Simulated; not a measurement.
# The crystal structure of Na₂Al₂B₂O₇

Na₂Al₂B₂O₇, trigonal, space group P3̄1c (No. 163), with a = 4.832 Å and c = 15.327 Å. Cell and atoms were relaxed with PBEsol.

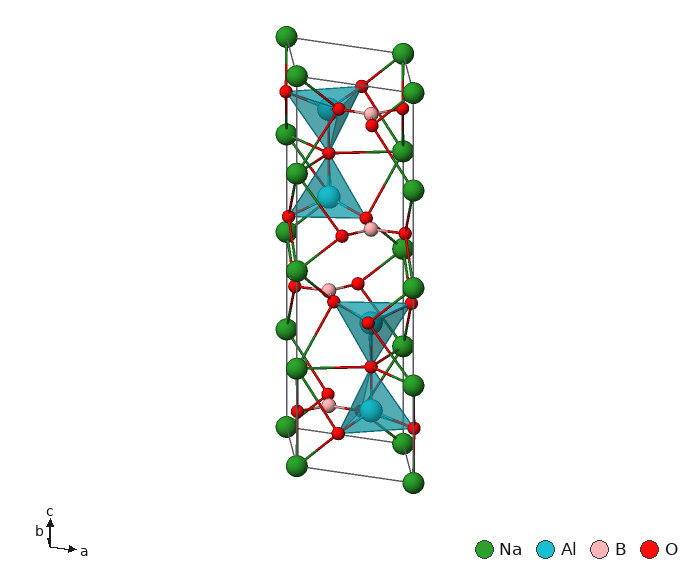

The Al atoms sit inside the shaded polyhedra. Thin lines mark the conventional cell. Atoms beyond the cell are drawn where they complete the neighbours of those inside.

Of the 4 Na atoms in the cell, 2 have nine O neighbours, 2.79–2.89 Å away. The other 2 have six O neighbours, 2.39 Å away, at the corners of a distorted octahedron. Each Al has four O neighbours, 1.72–1.76 Å away, at the corners of a tetrahedron. Each B has three O neighbours, 1.38 Å away, in a flat triangle. The AlO₄ tetrahedra share corners with one another. The bonds link all atoms into one three-dimensional net.

With 2 formula units in a cell of 310.0 Å³ the density is 2.50 g/cm³.

Run time: 38 s on 8 threads of Arm Neoverse N1, shared host (cell relaxation, PBEsol, Na2Al2B2O7, 26 atoms, k-mesh 4×4×2, cutoff 420 eV).
